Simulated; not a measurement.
# I_C (−1) in a 54-atom cell of SiC (F-43m)

Wanted: the geometry of I_C at charge −1 in SiC (F-43m), and the states that it brings. We take a cell of 54 host atoms with 1 C taken out and 1 I put in.

Calculated with an electronic-structure code; plane-wave PAW DFT, r2SCAN; relaxation and single points of a defect supercell at fixed charge in a uniform background.

## 1. The structure

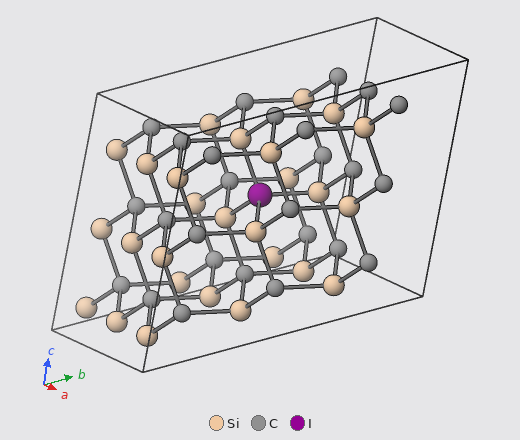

Start, viewed slightly off an axis; silicon light orange, carbon grey, iodine purple.

The cell holds 54 atoms: 27 Si, 26 C and 1 I. Cell: a = 9.242 Å, b = 9.242 Å, c = 9.242 Å, α = 60.0°, β = 60.0°, γ = 60.0°. It derives from SiC (space group F-43m). Nearest the centre at fractional (0.417, 0.417, 0.417): I28 at 0.00 Å, Si29 at 1.89 Å, Si33 at 1.89 Å, Si45 at 1.89 Å, Si27 at 1.89 Å, C46 at 3.08 Å, C34 at 3.08 Å, C16 at 3.08 Å. The cell carries charge −1.

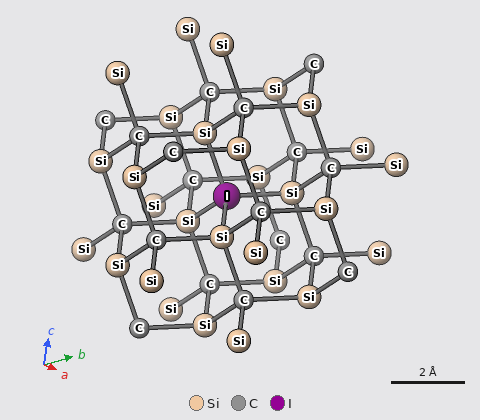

The atoms within 5 Å of the centre.

Known beforehand: the electronic dielectric constant, 7.06, and the static one, 10.43, computed on the host (DFPT, PBEsol, on the r2SCAN cell), and a cell off the functional's own equilibrium shifts the ionic part.

The cell's shortest repeat is 9.2 Å.

## 2. Geometry, r2SCAN

Each atom starts 0.05 Å or so off its site in a random direction: a symmetric start keeps its symmetry, and would miss off-centre moves and Jahn–Teller distortions. Forces are taken on a 2×2×2 shifted mesh. The cell holds 1 electron more than the neutral one, with a uniform background that keeps it neutral on the whole.

Contents of qm1.relax/input.yaml:

```yaml
crystal:
  lattice:
    - [0.0, 6.53488873, 6.53488873]
    - [6.53488873, 0.0, 6.53488873]
    - [6.53488873, 6.53488873, 0.0]
  atoms:
    - { symbol: Si, position: [0.0, 0.0, 0.0] }
    - { symbol: C, position: [0.08333333, 0.08333333, 0.08333333] }
    - { symbol: Si, position: [0.0, 0.0, 0.33333333] }
    - { symbol: C, position: [0.08333333, 0.08333333, 0.41666667] }
    - { symbol: Si, position: [0.0, 0.0, 0.66666667] }
    - { symbol: C, position: [0.08333333, 0.08333333, 0.75] }
    - { symbol: Si, position: [0.0, 0.33333333, 0.0] }
    - { symbol: C, position: [0.08333333, 0.41666667, 0.08333333] }
    - { symbol: Si, position: [0.0, 0.33333333, 0.33333333] }
    - { symbol: C, position: [0.08333333, 0.41666667, 0.41666667] }
    - { symbol: Si, position: [0.0, 0.33333333, 0.66666667] }
    - { symbol: C, position: [0.08333333, 0.41666667, 0.75] }
    - { symbol: Si, position: [0.0, 0.66666667, 0.0] }
    - { symbol: C, position: [0.08333333, 0.75, 0.08333333] }
    - { symbol: Si, position: [0.0, 0.66666667, 0.33333333] }
    - { symbol: C, position: [0.08333333, 0.75, 0.41666667] }
    - { symbol: Si, position: [0.0, 0.66666667, 0.66666667] }
    - { symbol: C, position: [0.08333333, 0.75, 0.75] }
    - { symbol: Si, position: [0.33333333, 0.0, 0.0] }
    - { symbol: C, position: [0.41666667, 0.08333333, 0.08333333] }
    - { symbol: Si, position: [0.33333333, 0.0, 0.33333333] }
    - { symbol: C, position: [0.41666667, 0.08333333, 0.41666667] }
    - { symbol: Si, position: [0.33333333, 0.0, 0.66666667] }
    - { symbol: C, position: [0.41666667, 0.08333333, 0.75] }
    - { symbol: Si, position: [0.33333333, 0.33333333, 0.0] }
    - { symbol: C, position: [0.41666667, 0.41666667, 0.08333333] }
    - { symbol: Si, position: [0.33333333, 0.33333333, 0.33333333] }
    - { symbol: I, position: [0.41666667, 0.41666667, 0.41666667] }
    - { symbol: Si, position: [0.33333333, 0.33333333, 0.66666667] }
    - { symbol: C, position: [0.41666667, 0.41666667, 0.75] }
    - { symbol: Si, position: [0.33333333, 0.66666667, 0.0] }
    - { symbol: C, position: [0.41666667, 0.75, 0.08333333] }
    - { symbol: Si, position: [0.33333333, 0.66666667, 0.33333333] }
    - { symbol: C, position: [0.41666667, 0.75, 0.41666667] }
    - { symbol: Si, position: [0.33333333, 0.66666667, 0.66666667] }
    - { symbol: C, position: [0.41666667, 0.75, 0.75] }
    - { symbol: Si, position: [0.66666667, 0.0, 0.0] }
    - { symbol: C, position: [0.75, 0.08333333, 0.08333333] }
    - { symbol: Si, position: [0.66666667, 0.0, 0.33333333] }
    - { symbol: C, position: [0.75, 0.08333333, 0.41666667] }
    - { symbol: Si, position: [0.66666667, 0.0, 0.66666667] }
    - { symbol: C, position: [0.75, 0.08333333, 0.75] }
    - { symbol: Si, position: [0.66666667, 0.33333333, 0.0] }
    - { symbol: C, position: [0.75, 0.41666667, 0.08333333] }
    - { symbol: Si, position: [0.66666667, 0.33333333, 0.33333333] }
    - { symbol: C, position: [0.75, 0.41666667, 0.41666667] }
    - { symbol: Si, position: [0.66666667, 0.33333333, 0.66666667] }
    - { symbol: C, position: [0.75, 0.41666667, 0.75] }
    - { symbol: Si, position: [0.66666667, 0.66666667, 0.0] }
    - { symbol: C, position: [0.75, 0.75, 0.08333333] }
    - { symbol: Si, position: [0.66666667, 0.66666667, 0.33333333] }
    - { symbol: C, position: [0.75, 0.75, 0.41666667] }
    - { symbol: Si, position: [0.66666667, 0.66666667, 0.66666667] }
    - { symbol: C, position: [0.75, 0.75, 0.75] }
  host:
    repeats: [3, 3, 3]
    atoms:
      - { symbol: Si, position: [0.0, 0.0, 0.0] }
      - { symbol: C, position: [0.25, 0.25, 0.25] }
total_charge: -1
basis:
  ecutwfc: 500
  xc_grid: 2
hamiltonian:
  xc: r2scan
  pseudopotentials: { kind: paw, paw: { folder: soft_1 } }
kpoints:
  mp_grid: { grid: [2, 2, 2], shift: [0.5, 0.5, 0.5] }
scf:
  occupations: { method: fixed }
  max_iter: 80
output:
  forces: true
  charged_corrections:
    epsilon: 7.06
    static_epsilon: 10.43
    defect_position: [0.416667, 0.416667, 0.416667]
relax:
  f_tol: 0.02
  max_steps: 80
  random_displacement: { amplitude: 0.05, seed: 895 }
checkpoint:
  write: "../qm1.relax.run"
  compress: false
  write_wavefunctions: true
  write_every: 100000
```

Run with:

```sh
$ dft run input.yaml --threads 4 --pin off --max-ram 7536MiB --backend cpu --events-out ev --progress --plain --runs-dir out
```

Numbers of over 12 decimals in the logs are rounded to 6 here.

Log:

```text
[... repeated set-up lines and file paths are left out, and long positions are rounded to six places ...]
Engine: dft, aarch64-unknown-linux-gnu
Pseudopotentials: kind: paw
Pseudopotential: Si, paw, valence charge 4, recommended cutoff 500 eV (meta_gga), soft_1/Si.paw
Pseudopotential: C, paw, valence charge 4, recommended cutoff 500 eV (meta_gga), soft_1/C.paw
Pseudopotential: I, paw, valence charge 17, recommended cutoff 500 eV (meta_gga), soft_1/I.paw
Functional definition: r2SCAN
  parameter k0 = 0.174
  parameter k1 = 0.065
  parameter a1 = 4.9479
  exchange = r2scan_x(k0 = k0, k1 = k1, a1 = a1)
  correlation = r2scan_c
Crystal: 54 atoms, lattice volume = 558.142 Å³
Basis set: ecut = 500 eV, 14163 PW (Γ), exchange–correlation on 144×144×144 points (8 copies of the dense FFT grid, shifted against one another)
Bands: 169, of which v1, the nominal top of the filled ones, is band 115 counted from 1 (114 counted from 0)
Symmetry: 1 space group operations
k-points: 4 of 8 (time reversal used)
Non-local potential: Si, projectors of the file, l = 0: 2, l = 1: 2, l = 2: 1
Non-local potential: C, projectors of the file, l = 0: 2, l = 1: 2, l = 2: 1
Non-local potential: I, projectors of the file, l = 0: 2, l = 1: 2, l = 2: 2, l = 3: 1
PAW form: soft (Blöchl's): semilocal exchange-correlation on the pseudo side does not see the compensation charge
PAW frozen core: Si, regenerated for the run's functional (the file was generated under x = pbe(κ = 0.804, μ = 0.219515), c = pbe(β = 0.066725))
PAW frozen core: C, regenerated for the run's functional (the file was generated under x = pbe(κ = 0.804, μ = 0.219515), c = pbe(β = 0.066725))
PAW frozen core: I, regenerated for the run's functional (the file was generated under x = pbe(κ = 0.804, μ = 0.219515), c = pbe(β = 0.066725))
PAW one-centre angular grid: Si, 302 points (default); XC on 160 Gauss nodes
PAW one-centre angular grid: C, 302 points (default); XC on 219 of its mesh's 2255 points in the sphere
PAW one-centre angular grid: I, 590 points (default); XC on 160 Gauss nodes
Initial density: superposition of atomic densities (chi_scale 0.1, normalization cell, long waves kept (reshape's long-wave potential 0.11 eV rms))
Initial wavefunctions: pseudopotential atomic-orbital guess
Functional: x = r2scan, c = r2scan; τ floored in thin density (d = 2e-4 eV/Å³)
SCF iter   1: F=—  HF=-31328.761226 eV  |F-HF|=—  |Δ(HF+E_count)|=         —  Δρ=1.32e-1  dr2=1.41e2  dr2_τ=1.37e1  ethr=3.10e-3  ⟨swp⟩=6.0  Hψ=2327  notcnv=0  defer=206
preconditioner: auto → Resta (q_TF=auto, 2.354 Å⁻¹)  ε∞=3.9  [insulator: Δε(μ)=0.157 eV  Ē_g=13.638 eV  n_scr=112 (ndim 8)  ℏωp=23.3 eV  f_vac=0.000  ε∞_Penn≈3.9]
SCF iter   2: F=—  HF=-31295.369145 eV  |F-HF|=—  |Δ(HF+E_count)|=    3.34e1  Δρ=4.95e-2  dr2=1.28e1  dr2_τ=1.43e0  ethr=3.10e-3  ⟨swp⟩=5.8  Hψ=1513  notcnv=0  defer=204
SCF iter   3: F=—  HF=-31295.605360 eV  |F-HF|=—  |Δ(HF+E_count)|=   2.36e-1  Δρ=1.98e-2  dr2=1.41e0  dr2_τ=3.67e-2  ethr=3.10e-3  ⟨swp⟩=3.0  Hψ=1181  notcnv=0  defer=203
SCF iter   4: F=—  HF=-31295.957644 eV  |F-HF|=—  |Δ(HF+E_count)|=   3.52e-1  Δρ=2.84e-3  dr2=8.91e-2  dr2_τ=3.79e-3  ethr=6.12e-4  ⟨swp⟩=3.8  Hψ=944  notcnv=0  defer=208
SCF iter   5: F=—  HF=-31295.954491 eV  |F-HF|=—  |Δ(HF+E_count)|=   3.15e-3  Δρ=7.37e-4  dr2=2.41e-3  dr2_τ=2.08e-4  ethr=3.87e-5  ⟨swp⟩=5.0  Hψ=956  notcnv=0  defer=208
SCF iter   6: F=—  HF=-31295.955299 eV  |F-HF|=—  |Δ(HF+E_count)|=   8.08e-4  Δρ=1.77e-4  dr2=1.86e-4  dr2_τ=1.46e-5  ethr=1.05e-6  ⟨swp⟩=2.0  Hψ=1140  notcnv=0  defer=208
SCF iter   7: F=—  HF=-31295.955331 eV  |F-HF|=—  |Δ(HF+E_count)|=   3.20e-5  Δρ=4.64e-5  dr2=1.76e-5  dr2_τ=1.42e-6  ethr=8.08e-8  ⟨swp⟩=2.8  Hψ=925  notcnv=0  defer=208
SCF iter   8: F=-31295.955330 eV  HF=-31295.955331 eV  |F-HF|=7.18e-7  |Δ(HF+E_count)|=   3.31e-7  Δρ=1.17e-5  dr2=1.31e-6  dr2_τ=1.07e-7  ethr=4.35e-9  ⟨swp⟩=6.2  Hψ=2316  notcnv=0
SCF 1 converged in 8 iterations: F = -31295.955330 eV  dr2 = 1.31e-6
  greatest PAW one-centre occupation: 1.000 electrons in one spin orbital (limit 2), on the I atom at site 27 (counted from 0), in its partial waves of l = 2
relax step   1: F+E_penalty+E_count = -31295.95533023 eV  Δ(F+E_penalty+E_count) = +0.000e0 eV  max|allowed force component| = 1.657e1 eV/Å  Δτ_max = 0.0000 Å  (8 SCF iters, dr2 threshold 1.00e-5 eV, accepted)
[... the SCF cycles and remarks between the steps are left out from here to the last step ...]
relax step   2: F+E_penalty+E_count = -31309.73713186 eV  Δ(F+E_penalty+E_count) = -1.378e1 eV  max|allowed force component| = 7.390e0 eV/Å  Δτ_max = 0.1950 Å  (6 SCF iters, dr2 threshold 1.00e-4 eV, accepted)
relax step   3: F+E_penalty+E_count = -31316.42065261 eV  Δ(F+E_penalty+E_count) = -6.684e0 eV  max|allowed force component| = 3.938e0 eV/Å  Δτ_max = 0.2000 Å  (6 SCF iters, dr2 threshold 1.00e-4 eV, accepted)
relax step   4: F+E_penalty+E_count = -31317.68721565 eV  Δ(F+E_penalty+E_count) = -1.267e0 eV  max|allowed force component| = 2.323e0 eV/Å  Δτ_max = 0.1619 Å  (7 SCF iters, dr2 threshold 1.00e-4 eV, accepted)
relax step   5: F+E_penalty+E_count = -31319.27402654 eV  Δ(F+E_penalty+E_count) = -1.587e0 eV  max|allowed force component| = 6.736e-1 eV/Å  Δτ_max = 0.1677 Å  (6 SCF iters, dr2 threshold 1.00e-4 eV, accepted)
relax step   6: F+E_penalty+E_count = -31319.40631251 eV  Δ(F+E_penalty+E_count) = -1.323e-1 eV  max|allowed force component| = 3.821e-1 eV/Å  Δτ_max = 0.0743 Å  (5 SCF iters, dr2 threshold 3.82e-5 eV, accepted)
relax step   7: F+E_penalty+E_count = -31319.43195784 eV  Δ(F+E_penalty+E_count) = -2.565e-2 eV  max|allowed force component| = 2.029e-1 eV/Å  Δτ_max = 0.0282 Å  (5 SCF iters, dr2 threshold 1.23e-5 eV, accepted)
relax step   8: F+E_penalty+E_count = -31319.44934050 eV  Δ(F+E_penalty+E_count) = -1.738e-2 eV  max|allowed force component| = 2.508e-1 eV/Å  Δτ_max = 0.0235 Å  (5 SCF iters, dr2 threshold 1.16e-5 eV, accepted)
relax step   9: F+E_penalty+E_count = -31319.40517322 eV  Δ(F+E_penalty+E_count) = +4.417e-2 eV  max|allowed force component| = 7.514e-1 eV/Å  Δτ_max = 0.1433 Å  (6 SCF iters, dr2 threshold 1.77e-5 eV, rejected (line search))
relax step  10: F+E_penalty+E_count = -31319.49926691 eV  Δ(F+E_penalty+E_count) = -4.993e-2 eV  max|allowed force component| = 2.726e-1 eV/Å  Δτ_max = 0.0717 Å  (7 SCF iters, accepted)
relax step  11: F+E_penalty+E_count = -31319.46137862 eV  Δ(F+E_penalty+E_count) = +3.789e-2 eV  max|allowed force component| = 4.212e-1 eV/Å  Δτ_max = 0.0971 Å  (5 SCF iters, dr2 threshold 7.43e-5 eV, rejected (line search))
relax step  12: F+E_penalty+E_count = -31319.50103389 eV  Δ(F+E_penalty+E_count) = -1.767e-3 eV  max|allowed force component| = 3.484e-1 eV/Å  Δτ_max = 0.0486 Å  (7 SCF iters, accepted)
relax step  13: F+E_penalty+E_count = -31319.52244998 eV  Δ(F+E_penalty+E_count) = -2.142e-2 eV  max|allowed force component| = 6.737e-2 eV/Å  Δτ_max = 0.0428 Å  (4 SCF iters, dr2 threshold 1.00e-4 eV, accepted)
relax step  14: F+E_penalty+E_count = -31319.52377103 eV  Δ(F+E_penalty+E_count) = -1.321e-3 eV  max|allowed force component| = 2.254e-2 eV/Å  Δτ_max = 0.0072 Å  (6 SCF iters, accepted)
SCF iter   1: F=—  HF=-31319.524245 eV  |F-HF|=—  |Δ(HF+E_count)|=         —  Δρ=1.79e-4  dr2=2.26e-4  dr2_τ=2.09e-4  ethr=1.14e-6  ⟨swp⟩=5.0  Hψ=1343  notcnv=0  defer=208
SCF iter   2: F=—  HF=-31319.524231 eV  |F-HF|=—  |Δ(HF+E_count)|=   1.45e-5  Δρ=9.55e-5  dr2=5.35e-5  dr2_τ=3.44e-7  ethr=9.81e-8  ⟨swp⟩=3.0  Hψ=1074  notcnv=0  defer=208
SCF iter   3: F=—  HF=-31319.523992 eV  |F-HF|=—  |Δ(HF+E_count)|=   2.38e-4  Δρ=1.66e-5  dr2=1.35e-6  dr2_τ=1.32e-7  ethr=2.33e-8  ⟨swp⟩=2.0  Hψ=839  notcnv=0  defer=196
SCF iter   4: F=—  HF=-31319.523993 eV  |F-HF|=—  |Δ(HF+E_count)|=   2.78e-7  Δρ=5.79e-6  dr2=1.69e-7  dr2_τ=6.39e-9  ethr=5.85e-10  ⟨swp⟩=2.0  Hψ=919  notcnv=0  defer=196
SCF iter   5: F=-31319.523993 eV  HF=-31319.523993 eV  |F-HF|=1.17e-8  |Δ(HF+E_count)|=   5.31e-8  Δρ=1.45e-6  dr2=2.28e-8  dr2_τ=1.04e-9  ethr=4.35e-11  ⟨swp⟩=5.0  Hψ=2056  notcnv=0
SCF 15 converged in 5 iterations: F = -31319.523993 eV  dr2 = 2.28e-8
relax step  15: F+E_penalty+E_count = -31319.52399260 eV  Δ(F+E_penalty+E_count) = -2.216e-4 eV  max|allowed force component| = 8.920e-3 eV/Å  Δτ_max = 0.0025 Å  (5 SCF iters, accepted)
NSCF: frozen V_eff on 4 k-points
the band table was solved once a step of the walk had ended and its energy, with any forces and stress, was formed, with the checks that follow a solve (3989 applications of the Hamiltonian). They found nothing against the state; [...]
iter 1 solved again at ethr=9.93e-12 eV; its pass at ethr=3.10e-3 eV (dr2=2.28e-8 eV) is discarded
SCF iter   1: F=—  HF=-31319.523993 eV  |F-HF|=—  |Δ(HF+E_count)|=         —  Δρ=1.45e-6  dr2=2.29e-8  dr2_τ=1.04e-9  ethr=9.93e-12  ⟨swp⟩=1.0  Hψ=1888  notcnv=0
SCF iter   2: F=-31319.523993 eV  HF=-31319.523993 eV  |F-HF|=1.50e-9  |Δ(HF+E_count)|=  6.44e-10  Δρ=7.40e-7  dr2=2.60e-9  dr2_τ=1.25e-10  ethr=9.93e-12  ⟨swp⟩=4.0  Hψ=1500  notcnv=0
SCF 16 converged in 2 iterations: F = -31319.523993 eV  dr2 = 2.60e-9
NSCF: frozen V_eff on 4 k-points
the band table was solved once a step of the walk had ended and its energy, with any forces and stress, was formed, with the checks that follow a solve (2606 applications of the Hamiltonian). They found nothing against the state; [...]
SCF converged after 2 iterations
Free energy (F): -31319.523993 eV
Harris-Foulkes:  -31319.523993 eV  (|F-HF|=1.50e-9)
Internal energy: -31319.523993 eV  (E = F + TS)
E sigma→0 (E₀):  -31319.523993 eV
Fermi energy:    12.241490 eV
--- Per-component energies (eV) ---
  E_band       = 456.561712
  E_kinetic    = 3744.714190
  E_local      = -4593.670643  (includes V_loc(G=0)·N_el)
  E_nonlocal   = 1292.223920
  E_hartree    = 1861.828365
  E_xc         = -2818.922897
  E_vxc        = -3273.174314  (∫ρ·V_xc dr)
  E_paw        = -21445.617458  (= ΣΔE_a)
  E_vpaw       = -590.872694  (= ΣTr[D̂ρ^β])
  E_aug_tail   = -0.000279  (compensation charges beyond the density's cutoff)
  E_vtau       = 153.684663  (kinetic-family band-sum trace: ∫τ·v_τ [+ j·A + Jᵃ·Aᵃ] dr)
  E_ewald      = -9357.444466
  E_core_change = -2.634724  (= ΣΔE_core)
  E_smearing   = -0.000000  (= −TS)
  E_closure    = -0.000000  (closes the sum)
  E_deformation_potential = -18.683905  (in the stress; not in F)
  Σ components = -31319.523993   (vs F -31319.523993, Δ=0.00e0)
--- Forces (eV/Å), atoms counted from 1 ---
  atom   1  Si     0.00203759     0.00175349     0.00461113
  atom   2  C      0.00040195     0.00141050    -0.00258008
  [... 9 atoms left out ...]
  atom  12  C     -0.00411806    -0.00348229     0.00486895
  [... 3 atoms left out ...]
  atom  16  C      0.00366513    -0.00028549     0.00096242
  [... 10 atoms left out ...]
  atom  27  Si     0.00037628     0.00041934    -0.00594283
  atom  28  I      0.00693749     0.00569627    -0.00686721
  atom  29  Si    -0.00134259    -0.00117186    -0.00089365
  atom  30  C      0.00074573     0.00175579    -0.00168496
  [... 2 atoms left out ...]
  atom  33  Si    -0.00179036    -0.00511091    -0.00268846
  atom  34  C      0.00894191    -0.00055416     0.00838406
  [... 10 atoms left out ...]
  atom  45  Si    -0.00486655    -0.00212086    -0.00112640
  atom  46  C      0.00180365     0.00743816     0.00632419
  [... 8 atoms left out ...]
  max |Σ_I F_I| component: 3.39e-3 eV/Å
--- Charged-cell corrections in eV (Makov–Payne, q = -1.000 e, ε = 10.430) ---
  F (periodic)     = -31319.523993  (uncorrected; the corrections below are reported, never added to it)
  E_corr1          = +0.242156  (monopole, q²α_M/2εL)
  F Makov-Payne    = -31319.281836  (F + E_corr1; no measured alignment; for a localised charge, not one spread in a band: unchecked)
  no potential alignment in this run, which stands beside a crystal: run the host's input off dft write-host-input, and read the two finished runs by dft place-levels (neither reads a slab, a wire or a sheet, whose cell leaves a vacuum)
--- Band table (eV) ---
  k-point 0: bands = ["-36.8159", "-36.8003", "-36.7400", "-36.7267", [... 161 left out ...] "18.6767", "18.8206", "18.8223", "18.9385"]
  k-point 1: bands = ["-36.8159", "-36.8003", "-36.7400", "-36.7267", [... 161 left out ...] "18.6035", "18.6596", "18.6793", "18.7474"]
  [... further k-points left out ...]
--- Relaxed structure (15 steps of the walk, 13 accepted, 0 SCFs on fresh bases) ---
  F+E_penalty+E_count = -31319.52399260 eV   max|allowed force component| = 8.920e-3 eV/Å
  atoms:
    - { symbol: Si, position: [-0.000201, -0.001181, 0.000452] }
    - { symbol: C, position: [0.080193, 0.079213, 0.087144] }
    [... 9 atoms left out ...]
    - { symbol: C, position: [0.075323, 0.420179, 0.750329] }
    [... 3 atoms left out ...]
    - { symbol: C, position: [0.080234, 0.752362, 0.416814] }
    [... 10 atoms left out ...]
    - { symbol: Si, position: [0.302009, 0.301037, 0.299579] }
    - { symbol: I, position: [0.408647, 0.407635, 0.424422] }
    - { symbol: Si, position: [0.303154, 0.302182, 0.760389] }
    - { symbol: C, position: [0.420109, 0.419128, 0.752354] }
    [... 2 atoms left out ...]
    - { symbol: Si, position: [0.317730, 0.722100, 0.313389] }
    - { symbol: C, position: [0.417576, 0.755877, 0.416027] }
    [... 10 atoms left out ...]
    - { symbol: Si, position: [0.723107, 0.316741, 0.313383] }
    - { symbol: C, position: [0.756906, 0.416576, 0.416014] }
    [... 8 atoms left out ...]
```

The job ended after 5.7 min (4 threads of Arm Neoverse V1, shared host; peak memory 2.9 GiB; 22 min of CPU time).

(Part 1 of 2 ends here.)

[Logs are printed without paths, hosts, clocks, repeated set-up lines and the standing remarks that a program may print on its own settings, such as how far it seeks lower states.]

[Hosts, paths, dates, database ids (printed as entryN), source tags and the programs' standing remarks are cut or masked in the printed files.]

[A defect's name tells the site on which it was built; relaxed atoms can leave that site.]

[For some hosts the program warned that the k-mesh of the response run may be too coarse for force constants and the static dielectric constant; such warnings are not shown here.]
